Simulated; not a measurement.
# C2H8Ge: single-point calculation

- system: C2H8Ge, multiplicity 3
- method: UKS B97M-V/def2-SVPD

The geometry comes from this level: B3LYP-D4/def2-SVP. Figures and captions count atoms from 1; the log counts them from 0 in places.

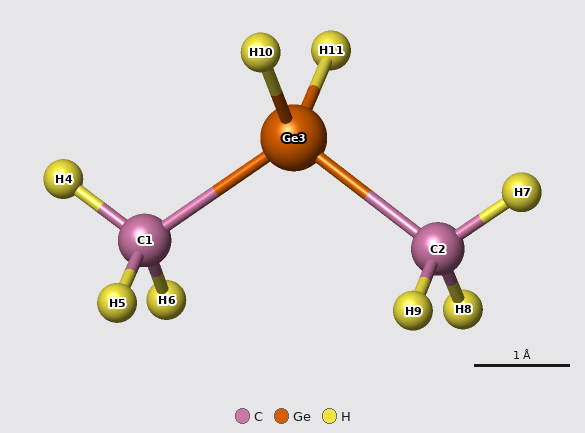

**Figure 1.** The structure as given in the input (ball-and-stick view, seen at a tilt; atoms are numbered from 1 in the order of the input). Sticks mark near contacts. Bond lengths as drawn: C–Ge 1.97 Å, C–H 1.10 Å and Ge–H 1.55 Å.

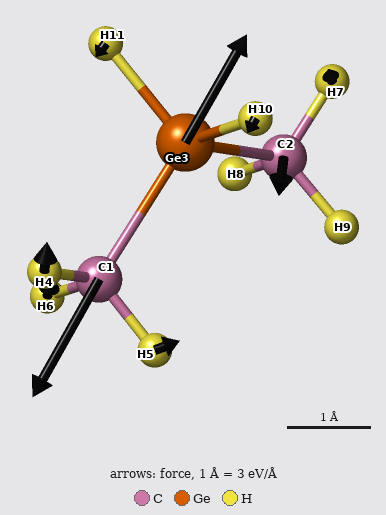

**Figure 2.** Forces on the atoms as black arrows (ball-and-stick view, seen at a tilt; atoms are numbered from 1 in the order of the input); the smallest are left out. The largest act on C1 (4.92 eV/Å); Ge3 (4.52 eV/Å); C2 (1.54 eV/Å). The geometry is not a stationary point of this energy.

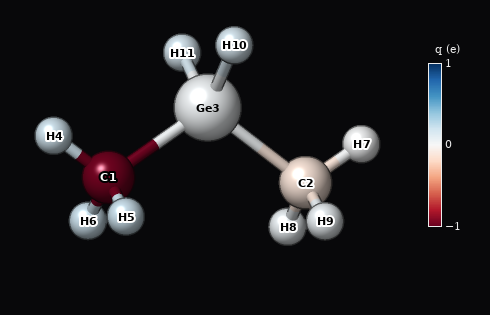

**Figure 3.** Mulliken charges, as the colour of each atom (ball-and-stick view, seen at a tilt; atoms are numbered from 1 in the order of the input). By element: C −0.97 to −0.12, Ge +0.04 and H +0.01 to +0.21 e.

These pictures come from the run below.

**Input**
```yaml
crystal:
  periodic: [false, false, false]
  atoms:
    - {symbol: C, position_ang: [-0.649851, -0.001177, 1.520315]}
    - {symbol: C, position_ang: [1.222454, 0.004379, -1.113218]}
    - {symbol: Ge, position_ang: [-0.630176, -0.003441, -0.448031]}
    - {symbol: H, position_ang: [-1.682534, 0.004882, 1.900448]}
    - {symbol: H, position_ang: [-0.131024, 0.889735, 1.906492]}
    - {symbol: H, position_ang: [-0.140720, -0.896759, 1.908536]}
    - {symbol: H, position_ang: [1.242272, 0.000930, -2.213471]}
    - {symbol: H, position_ang: [1.761716, -0.884904, -0.752107]}
    - {symbol: H, position_ang: [1.752258, 0.901577, -0.757781]}
    - {symbol: H, position_ang: [-1.378170, 1.244875, -0.977126]}
    - {symbol: H, position_ang: [-1.366236, -1.260108, -0.974057]}
basis:
  gaussian: {orbitals: def2-SVPD}
magnetization: {spin_polarized: true, initial_magnetization: 2}
hamiltonian: {xc: {name: B97M-V}}
scf: {omitted_lower_state_checks: [starts]}
output: {forces: true}
```

Launched with:
```bash
dft run in.yaml --threads 2 --pin off --events-out ev --progress --plain --max-ram 4352MiB
```

**Log**
```
Functional definition: B97M-V
  name "B97M-V"
  cite "Mardirossian & Head-Gordon, J. Chem. Phys. 142, 074111 (2015) doi:10.1063/1.4907719"
  cite "Becke, J. Chem. Phys. 107, 8554 (1997) doi:10.1063/1.475007"
  cite "Vydrov & Van Voorhis, J. Chem. Phys. 133, 244103 (2010) doi:10.1063/1.3521275"
  # Of w^i u^j: cxij and so on, Table III.
  parameter cx00 = 1.000
  parameter cx01 = 1.308
  parameter cx02 = 1.901
  parameter cx10 = 0.416
  parameter cx11 = 3.070
  parameter css00 = 1.000
  parameter css02 = -1.855
  parameter css10 = -5.668
  parameter css32 = -20.497
  parameter css42 = -20.364
  parameter cos00 = 1.000
  parameter cos01 = 1.573
  parameter cos03 = -6.298
  parameter cos10 = 2.535
  parameter cos32 = -6.427
  parameter b = 6.0
  parameter c = 0.01
  gx(w, u) = cx00 + cx01*u + cx02*u^2 + (cx10 + cx11*u)*w
  gss(w, u) = css00 + css02*u^2 + css10*w + (css32*w^3 + css42*w^4)*u^2
  gos(w, u) = cos00 + cos01*u + cos03*u^3 + cos10*w + cos32*w^3*u^2
  exchange = spin_sum(e_x_unif_s*gx(b97_w, b97_u_x))
  correlation = spin_sum(e_c_pw_mod_same_spin*gss(b97_w, b97_u_same))
      + integral(e_c_pw_mod_opposite_spin*gos(b97_w_opposite, b97_u_opposite)) + vv10(b, c)
these checks for a lower state are left out or cut short: starts
1259 factors; their error is unknown
mean field evaluation 1: about -58682.8369 eV, gradient 4.8e1 eV
mean field evaluation 2: about -58653.0974 eV, gradient 7.9e1 eV
mean field evaluation 4: about -58692.1946 eV, gradient 2.0e1 eV
mean field evaluation 8: about -58695.9700 eV, gradient 5.9e0 eV
mean field evaluation 16: about -58696.2990 eV, gradient 2.2e-1 eV
mean field evaluation 32: about -58696.2725 eV, gradient 8.3e-5 eV
mean field -58696.27249182 eV, -2157.0482283120 hartree, gradient 3.0e-6 eV, S^2 2.003061; 0 other end points of the search recorded, 0 dependent functions left out
the calculation of the forces begins
reference -58696.27258702 eV, -2157.0482318106 hartree; 27, 25 occupied and 115, 117 virtual orbitals, 1259 factors
Total energy: -58696.27258702 eV, -2157.0482318106 hartree
Atom 0 at    -0.649851    -0.001177     1.520315 Å, force     0.367305     0.009041     4.908870 eV/Å
Atom 1 at     1.222454     0.004379    -1.113218 Å, force     0.987679     0.005585     1.187686 eV/Å
Atom 2 at    -0.630176    -0.003441    -0.448031 Å, force    -0.305096    -0.005717    -4.513438 eV/Å
Atom 3 at    -1.682534     0.004882     1.900448 Å, force    -0.843371     0.004997    -0.893083 eV/Å
Atom 4 at    -0.131024     0.889735     1.906492 Å, force     0.300402     0.508692    -0.768910 eV/Å
Atom 5 at    -0.140720    -0.896759     1.908536 Å, force     0.301678    -0.519116    -0.769593 eV/Å
Atom 6 at     1.242272     0.000930    -2.213471 Å, force    -0.585936    -0.005275    -0.264856 eV/Å
Atom 7 at     1.761716    -0.884904    -0.752107 Å, force    -0.104196     0.281349    -0.058307 eV/Å
Atom 8 at     1.752258     0.901577    -0.757781 Å, force    -0.102786    -0.280962    -0.053941 eV/Å
Atom 9 at    -1.378170     1.244875    -0.977126 Å, force    -0.007788     0.050573     0.612830 eV/Å
Atom 10 at    -1.366236    -1.260108    -0.974057 Å, force    -0.007891    -0.049166     0.612741 eV/Å
Dipole moment:     0.257497     0.000627    -0.369872 e Å
Checks for a lower state left out: starts
```

**Results in brief**

| quantity | value |
| --- | --- |
| outcome | converged |
| total energy | −58696.2726 eV |
| ⟨S²⟩ | 2.003 |
| SCF solution under orbital rotations | stable |
| largest force (length of the vector) | 4.923 eV/Å |
| dipole moment | 2.16 D |
| hardware | 2 threads of Intel Xeon, 54 GiB of memory available, shared host |
| wall time | 24 s (CPU time 47 s) |
| peak memory | 0.54 GiB |
